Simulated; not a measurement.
Elastic-constant calculation of BaSbPt (part 1 of 2)

- system: BaSbPt (P-6m2, 3 atoms in the cell)
- method: DFT, PBEsol, all-electron LAPW, scalar-relativistic; elastic constants from stresses of strained cells, no spin polarisation

The structure derives from a Materials Project entry. It belongs to a series of runs on one base structure; here: ions clamped.

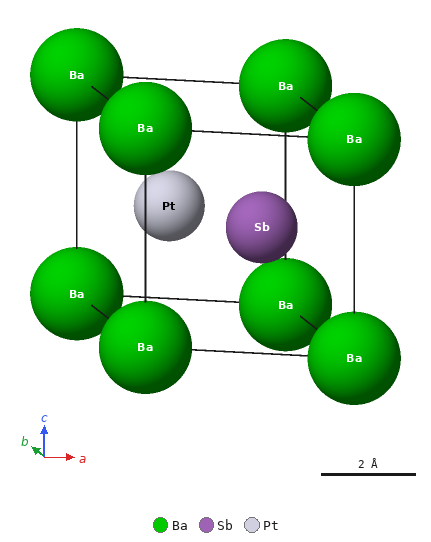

Figure 1. The structure as given in the input (spheres-only view of the cell of the calculation, seen slightly off an axis).

### Results in brief

| quantity | value |
| --- | --- |
| outcome | converged |
| space group (tolerance 0.01 Å) | P-6m2 (187) |
| electrons in bands (core shells apart) | 93 |
| free energy | −898398.1507 eV |
| Fermi energy | 14.580 eV |
| pressure | 0.01 GPa |
| largest force (length of the vector) | under 0.001 eV/Å |
| hardware | 2 threads of Intel Xeon (Sapphire Rapids), 64 GiB of memory available, shared host |
| wall time | 7.1 min (CPU time 14 min) |
| peak memory | 1.2 GiB |

### Remarks

Spin–orbit coupling is left out, which matters for Pt.

### The input
```yaml
crystal:
  lattice:
    - [4.53799368398, 0.0, 0.0]
    - [-2.26899684199, 3.93001781254, 0.0]
    - [0.0, 0.0, 4.84454283393]
  atoms:
    - { symbol: Ba, position: [0.0, 0.0, 0.0] }
    - { symbol: Sb, position: [0.666666666667, 0.333333333333, 0.5] }
    - { symbol: Pt, position: [0.333333333333, 0.666666666667, 0.5] }
kpoints:
  mp_grid: { grid: [8, 8, 6] }
scf:
  occupations: { method: fermi_dirac, width: 0.08 }
hamiltonian:
  xc: pbesol
  pseudopotentials: { kind: all_electron, lapw: { basis_error: 0.001 } }
elastic:
  mode: clamped_ion
  stencil: two_point
  amplitude: 0.005
```

Run as:
```bash
dft run input.yaml --threads 2 --pin off --max-ram 5120MiB --backend cpu --events-out ev --progress --plain --runs-dir out
```

### Log
```
LAPW: plane waves up to 9.275 Å⁻¹, error target 1.0e-3 eV per atom; small_component_spin mean_spin; Sb in spheres of 1.263 Å, 23 of its electrons in bands, Dirac shells []; Ba in spheres of 1.278 Å, 28 of its electrons in bands, Dirac shells []; Pt in spheres of 1.278 Å, 42 of its electrons in bands, Dirac shells [] (how accurate: hamiltonian.pseudopotentials.lapw.basis_error, Limitations)
Engine: dft, x86_64-unknown-linux-gnu
Pseudopotentials: kind: all_electron
Pseudopotential: Ba, LAPW, valence charge 28, lapw/all_electron/scalar/gaussian/Ba, Koelling and Harmon's equation, gaussian nucleus
Pseudopotential: Sb, LAPW, valence charge 23, lapw/all_electron/scalar/gaussian/Sb, Koelling and Harmon's equation, gaussian nucleus
Pseudopotential: Pt, LAPW, valence charge 42, lapw/all_electron/scalar/gaussian/Pt, Koelling and Harmon's equation, gaussian nucleus
Functional definition: PBEsol
  exchange = pbesol_x
  correlation = pbesol_c
Crystal: 3 atoms, lattice volume = 86.399 Å³
Basis set: ecut = 327.73656368115815 eV, 1179 PW (Γ), exchange–correlation at level 2
Bands: 56, of which v1, the nominal top of the filled ones, is band 47 counted from 1 (46 counted from 0)
Symmetry: 12 space group operations
Space group: P-6m2 (ITA 187), of the structure as read, at distance tolerance 4.4e-5 Å
k-points: 40 of 384 (time reversal used)
Non-local potential: Ba, projectors of the file, none
Non-local potential: Sb, projectors of the file, none
Non-local potential: Pt, projectors of the file, none
Initial density: superposition of atomic densities (chi_scale 0.1, normalization cell, long waves kept (reshape's long-wave potential 0.00 eV rms))
Initial wavefunctions: plane waves of lowest kinetic energy (no species holds an atomic orbital)
Functional: x = pbesol(κ = 0.804, μ = 0.12345679012345678), c = pbesol(β = 0.046)
iter 1 solved again at ethr=5.91e-4 eV; its pass at ethr=1.00e-1 eV (dr2=5.50e-1 eV) is discarded
SCF iter   1: F=—  HF=-898398.520946 eV  |F-HF|=—  |Δ(HF+E_count)|=         —  Δρ=2.39e-2  dr2=5.52e-1  ethr=5.91e-4  ⟨swp⟩=2.4  Hψ=14162  notcnv=0
preconditioner: auto → LDOS  [metal: Δε(μ)=0.043 eV  Ē_g=10.405 eV  σ=0.080 eV  W_gap=0.13  n_scr=22 (ndim 8)  ℏωp=19.2 eV  f_vac=0.052  D(μ)=1.85/eV (n_scr^D=8)  β→1.0]
iter 2 solved again at ethr=5.79e-5 eV; its pass at ethr=5.91e-4 eV (dr2=5.38e-2 eV) is discarded
SCF iter   2: F=—  HF=-898398.261473 eV  |F-HF|=—  |Δ(HF+E_count)|=   2.59e-1  Δρ=6.39e-3  dr2=5.38e-2  ethr=5.79e-5  ⟨swp⟩=2.0  Hψ=11793  notcnv=0
SCF iter   3: F=—  HF=-898398.169235 eV  |F-HF|=—  |Δ(HF+E_count)|=   9.22e-2  Δρ=2.91e-3  dr2=9.85e-3  ethr=5.79e-5  ⟨swp⟩=3.0  Hψ=7186  notcnv=0
SCF iter   4: F=—  HF=-898398.151870 eV  |F-HF|=—  |Δ(HF+E_count)|=         —  Δρ=1.24e-3  dr2=2.36e-3  ethr=1.06e-5  ⟨swp⟩=2.0  Hψ=6628  notcnv=0
the basis was enlarged: its passes take 93.2 KiB over the memory plan, 2 of 2 planned eigensolver slots
SCF iter   5: F=—  HF=-898398.150797 eV  |F-HF|=—  |Δ(HF+E_count)|=   1.07e-3  Δρ=3.96e-4  dr2=3.10e-4  ethr=2.54e-6  ⟨swp⟩=2.0  Hψ=6628  notcnv=0
SCF iter   6: F=—  HF=-898398.150732 eV  |F-HF|=—  |Δ(HF+E_count)|=   6.46e-5  Δρ=9.67e-5  dr2=1.11e-5  ethr=3.34e-7  ⟨swp⟩=2.7  Hψ=6656  notcnv=0
SCF iter   7: F=—  HF=-898398.150719 eV  |F-HF|=—  |Δ(HF+E_count)|=   1.36e-5  Δρ=4.02e-5  dr2=2.09e-6  ethr=1.20e-8  ⟨swp⟩=3.0  Hψ=6717  notcnv=0
SCF iter   8: F=—  HF=-898398.150719 eV  |F-HF|=—  |Δ(HF+E_count)|=   1.00e-7  Δρ=7.78e-6  dr2=7.61e-8  ethr=2.25e-9  ⟨swp⟩=2.7  Hψ=6656  notcnv=0
SCF iter   9: F=—  HF=-898398.150719 eV  |F-HF|=—  |Δ(HF+E_count)|=   5.36e-9  Δρ=1.68e-6  dr2=2.30e-9  ethr=8.19e-11  ⟨swp⟩=3.0  Hψ=6716  notcnv=0
SCF iter  10: F=—  HF=-898398.150719 eV  |F-HF|=—  |Δ(HF+E_count)|=  9.31e-10  Δρ=5.47e-7  dr2=2.50e-10  ethr=1.06e-11 (applied; sched 2.47e-12)  ⟨swp⟩=2.0  Hψ=6628  notcnv=0
SCF iter  11: F=—  HF=-898398.150719 eV  |F-HF|=—  |Δ(HF+E_count)|=  4.66e-10  Δρ=1.27e-7  dr2=2.10e-11  ethr=1.06e-11 (applied; sched 1.00e-12)  ⟨swp⟩=2.0  Hψ=6628  notcnv=0
SCF iter  12: F=—  HF=-898398.150719 eV  |F-HF|=—  |Δ(HF+E_count)|=  4.66e-10  Δρ=2.45e-8  dr2=6.21e-13  ethr=1.06e-11 (applied; sched 1.00e-12)  ⟨swp⟩=2.0  Hψ=6628  notcnv=0
SCF iter  13: F=—  HF=-898398.150719 eV  |F-HF|=—  |Δ(HF+E_count)|=  9.31e-10  Δρ=6.17e-9  dr2=3.61e-14  ethr=1.06e-11 (applied; sched 1.00e-12)  ⟨swp⟩=2.0  Hψ=6628  notcnv=0
SCF iter  14: F=-898398.150719 eV  HF=-898398.150719 eV  |F-HF|=2.33e-10  |Δ(HF+E_count)|=  4.66e-10  Δρ=3.51e-9  dr2=1.11e-14  ethr=1.06e-11 (applied; sched 1.00e-12)  ⟨swp⟩=2.0  Hψ=6628  notcnv=0
SCF 1 converged in 14 iterations: F = -898398.150719 eV  dr2 = 1.11e-14
Crystal: 3 atoms, lattice volume = 85.967 Å³
Basis set: ecut = 328.83359111395725 eV, 1179 PW (Γ), exchange–correlation at level 2
Symmetry: 4 space group operations
k-points: 84 of 384 (time reversal used)
Initial density: handed on by an earlier stage of this run
Initial wavefunctions: plane waves of lowest kinetic energy (no species holds an atomic orbital; no wavefunctions were taken with the density)
iter 1 solved again at ethr=1.18e-7 eV; its pass at ethr=1.00e-1 eV (dr2=1.10e-4 eV) is discarded
SCF iter   1: F=—  HF=-898398.149705 eV  |F-HF|=—  |Δ(HF+E_count)|=         —  Δρ=2.84e-4  dr2=1.20e-4  ethr=1.18e-7  ⟨swp⟩=5.1  Hψ=38835  notcnv=0
preconditioner: auto → LDOS  [metal: Δε(μ)=0.004 eV  Ē_g=10.630 eV  σ=0.080 eV  W_gap=0.01  n_scr=22 (ndim 8)  ℏωp=19.2 eV  f_vac=0.118  D(μ)=1.73/eV (n_scr^D=8)  β→1.0]
SCF iter   2: F=—  HF=-898398.149682 eV  |F-HF|=—  |Δ(HF+E_count)|=   2.26e-5  Δρ=1.44e-4  dr2=3.26e-5  ethr=1.18e-7  ⟨swp⟩=3.0  Hψ=14650  notcnv=0
SCF iter   3: F=—  HF=-898398.149669 eV  |F-HF|=—  |Δ(HF+E_count)|=   1.28e-5  Δρ=4.57e-5  dr2=3.59e-6  ethr=3.51e-8  ⟨swp⟩=3.0  Hψ=14631  notcnv=0
iter 4 solved again at ethr=2.51e-10 eV; its pass at ethr=3.86e-9 eV (dr2=2.33e-7 eV) is discarded
SCF iter   4: F=—  HF=-898398.149668 eV  |F-HF|=—  |Δ(HF+E_count)|=   1.47e-6  Δρ=1.12e-5  dr2=2.32e-7  ethr=2.51e-10  ⟨swp⟩=2.0  Hψ=23594  notcnv=0
SCF iter   5: F=—  HF=-898398.149668 eV  |F-HF|=—  |Δ(HF+E_count)|=   5.02e-8  Δρ=3.05e-6  dr2=1.72e-8  ethr=2.50e-10  ⟨swp⟩=2.1  Hψ=13933  notcnv=0
SCF iter   6: F=—  HF=-898398.149668 eV  |F-HF|=—  |Δ(HF+E_count)|=   8.73e-9  Δρ=1.10e-6  dr2=1.86e-9  ethr=1.85e-11  ⟨swp⟩=2.7  Hψ=13986  notcnv=0
SCF iter   7: F=—  HF=-898398.149668 eV  |F-HF|=—  |Δ(HF+E_count)|=  3.49e-10  Δρ=3.97e-7  dr2=2.16e-10  ethr=1.06e-11 (applied; sched 2.00e-12)  ⟨swp⟩=2.0  Hψ=13928  notcnv=0
SCF iter   8: F=—  HF=-898398.149668 eV  |F-HF|=—  |Δ(HF+E_count)|=  2.33e-10  Δρ=1.39e-7  dr2=1.89e-11  ethr=1.06e-11 (applied; sched 1.00e-12)  ⟨swp⟩=2.0  Hψ=13928  notcnv=0
SCF iter   9: F=—  HF=-898398.149668 eV  |F-HF|=—  |Δ(HF+E_count)|=  2.33e-10  Δρ=3.70e-8  dr2=9.89e-13  ethr=1.06e-11 (applied; sched 1.00e-12)  ⟨swp⟩=2.0  Hψ=13928  notcnv=0
SCF iter  10: F=-898398.149668 eV  HF=-898398.149668 eV  |F-HF|=2.33e-10  |Δ(HF+E_count)|=  4.66e-10  Δρ=9.14e-9  dr2=5.37e-14  ethr=1.06e-11 (applied; sched 1.00e-12)  ⟨swp⟩=2.0  Hψ=13928  notcnv=0
SCF 2 converged in 10 iterations: F = -898398.149668 eV  dr2 = 5.37e-14
Crystal: 3 atoms, lattice volume = 86.831 Å³
Basis set: ecut = 326.64864022724646 eV, 1179 PW (Γ), exchange–correlation at level 2
iter 1 solved again at ethr=1.95e-7 eV; its pass at ethr=1.00e-1 eV (dr2=1.81e-4 eV) is discarded
SCF iter   1: F=—  HF=-898398.149786 eV  |F-HF|=—  |Δ(HF+E_count)|=         —  Δρ=2.82e-4  dr2=1.22e-4  ethr=1.95e-7  ⟨swp⟩=5.1  Hψ=38510  notcnv=0
preconditioner: auto → LDOS  [metal: Δε(μ)=0.050 eV  Ē_g=10.584 eV  σ=0.080 eV  W_gap=0.15  n_scr=24 (ndim 8)  ℏωp=19.1 eV  f_vac=0.121  D(μ)=1.76/eV (n_scr^D=8)  β→1.0]
SCF iter   2: F=—  HF=-898398.149763 eV  |F-HF|=—  |Δ(HF+E_count)|=   2.34e-5  Δρ=1.41e-4  dr2=3.18e-5  ethr=1.31e-7  ⟨swp⟩=3.0  Hψ=14639  notcnv=0
SCF iter   3: F=—  HF=-898398.149750 eV  |F-HF|=—  |Δ(HF+E_count)|=   1.22e-5  Δρ=4.69e-5  dr2=3.89e-6  ethr=3.42e-8  ⟨swp⟩=3.0  Hψ=14639  notcnv=0
iter 4 solved again at ethr=2.90e-10 eV; its pass at ethr=4.19e-9 eV (dr2=2.70e-7 eV) is discarded
SCF iter   4: F=—  HF=-898398.149749 eV  |F-HF|=—  |Δ(HF+E_count)|=   1.56e-6  Δρ=1.18e-5  dr2=2.69e-7  ethr=2.90e-10  ⟨swp⟩=2.0  Hψ=23591  notcnv=0
SCF iter   5: F=—  HF=-898398.149749 eV  |F-HF|=—  |Δ(HF+E_count)|=   6.52e-8  Δρ=3.16e-6  dr2=1.93e-8  ethr=2.89e-10  ⟨swp⟩=2.0  Hψ=13928  notcnv=0
SCF iter   6: F=—  HF=-898398.149749 eV  |F-HF|=—  |Δ(HF+E_count)|=   5.82e-9  Δρ=1.15e-6  dr2=2.08e-9  ethr=2.07e-11  ⟨swp⟩=2.7  Hψ=13986  notcnv=0
SCF iter   7: F=—  HF=-898398.149749 eV  |F-HF|=—  |Δ(HF+E_count)|=   1.05e-9  Δρ=4.15e-7  dr2=2.38e-10  ethr=1.06e-11 (applied; sched 2.24e-12)  ⟨swp⟩=2.0  Hψ=13928  notcnv=0
SCF iter   8: F=—  HF=-898398.149749 eV  |F-HF|=—  |Δ(HF+E_count)|=  4.66e-10  Δρ=1.42e-7  dr2=1.99e-11  ethr=1.06e-11 (applied; sched 1.00e-12)  ⟨swp⟩=2.0  Hψ=13928  notcnv=0
SCF iter   9: F=—  HF=-898398.149749 eV  |F-HF|=—  |Δ(HF+E_count)|=  1.16e-10  Δρ=3.88e-8  dr2=1.08e-12  ethr=1.06e-11 (applied; sched 1.00e-12)  ⟨swp⟩=2.0  Hψ=13928  notcnv=0
SCF iter  10: F=-898398.149749 eV  HF=-898398.149749 eV  |F-HF|=3.49e-10  |Δ(HF+E_count)|=  3.49e-10  Δρ=9.59e-9  dr2=5.91e-14  ethr=1.06e-11 (applied; sched 1.00e-12)  ⟨swp⟩=2.0  Hψ=13928  notcnv=0
SCF 3 converged in 10 iterations: F = -898398.149749 eV  dr2 = 5.91e-14
Basis set: ecut = 328.83359111395714 eV, 1179 PW (Γ), exchange–correlation at level 2
iter 1 solved again at ethr=3.01e-7 eV; its pass at ethr=1.00e-1 eV (dr2=2.80e-4 eV) is discarded
SCF iter   1: F=—  HF=-898398.150297 eV  |F-HF|=—  |Δ(HF+E_count)|=         —  Δρ=2.81e-4  dr2=2.25e-4  ethr=3.01e-7  ⟨swp⟩=4.8  Hψ=18109  notcnv=0
preconditioner: auto → LDOS  [metal: Δε(μ)=0.060 eV  Ē_g=10.621 eV  σ=0.080 eV  W_gap=0.18  n_scr=22 (ndim 8)  ℏωp=19.2 eV  f_vac=0.117  D(μ)=1.76/eV (n_scr^D=8)  β→1.0]
iter 2 solved again at ethr=4.55e-9 eV; its pass at ethr=2.42e-7 eV (dr2=4.23e-6 eV) is discarded
SCF iter   2: F=—  HF=-898398.150236 eV  |F-HF|=—  |Δ(HF+E_count)|=   6.11e-5  Δρ=6.51e-5  dr2=4.25e-6  ethr=4.55e-9  ⟨swp⟩=2.1  Hψ=11320  notcnv=0
SCF iter   3: F=—  HF=-898398.150235 eV  |F-HF|=—  |Δ(HF+E_count)|=   5.27e-7  Δρ=1.69e-5  dr2=7.49e-7  ethr=4.55e-9  ⟨swp⟩=3.0  Hψ=6827  notcnv=0
SCF iter   4: F=—  HF=-898398.150235 eV  |F-HF|=—  |Δ(HF+E_count)|=   4.06e-7  Δρ=6.29e-6  dr2=8.38e-8  ethr=8.06e-10  ⟨swp⟩=2.7  Hψ=6661  notcnv=0
SCF iter   5: F=—  HF=-898398.150235 eV  |F-HF|=—  |Δ(HF+E_count)|=   1.00e-7  Δρ=2.09e-6  dr2=9.07e-9  ethr=9.01e-11  ⟨swp⟩=3.0  Hψ=6676  notcnv=0
SCF iter   6: F=—  HF=-898398.150235 eV  |F-HF|=—  |Δ(HF+E_count)|=   3.26e-9  Δρ=5.86e-7  dr2=6.35e-10  ethr=1.07e-11 (applied; sched 9.75e-12)  ⟨swp⟩=2.9  Hψ=6663  notcnv=0
SCF iter   7: F=—  HF=-898398.150235 eV  |F-HF|=—  |Δ(HF+E_count)|=  3.49e-10  Δρ=2.11e-7  dr2=5.73e-11  ethr=1.06e-11 (applied; sched 1.00e-12)  ⟨swp⟩=2.0  Hψ=6628  notcnv=0
SCF iter   8: F=—  HF=-898398.150235 eV  |F-HF|=—  |Δ(HF+E_count)|=  5.82e-10  Δρ=7.41e-8  dr2=5.13e-12  ethr=1.06e-11 (applied; sched 1.00e-12)  ⟨swp⟩=2.0  Hψ=6628  notcnv=0
SCF iter   9: F=—  HF=-898398.150235 eV  |F-HF|=—  |Δ(HF+E_count)|=    0.00e0  Δρ=2.19e-8  dr2=3.80e-13  ethr=1.06e-11 (applied; sched 1.00e-12)  ⟨swp⟩=2.0  Hψ=6628  notcnv=0
SCF iter  10: F=-898398.150235 eV  HF=-898398.150235 eV  |F-HF|=6.98e-10  |Δ(HF+E_count)|=  1.16e-10  Δρ=5.75e-9  dr2=3.06e-14  ethr=1.06e-11 (applied; sched 1.00e-12)  ⟨swp⟩=2.0  Hψ=6628  notcnv=0
SCF 4 converged in 10 iterations: F = -898398.150235 eV  dr2 = 3.06e-14
iter 1 solved again at ethr=2.43e-7 eV; its pass at ethr=1.00e-1 eV (dr2=2.26e-4 eV) is discarded
```
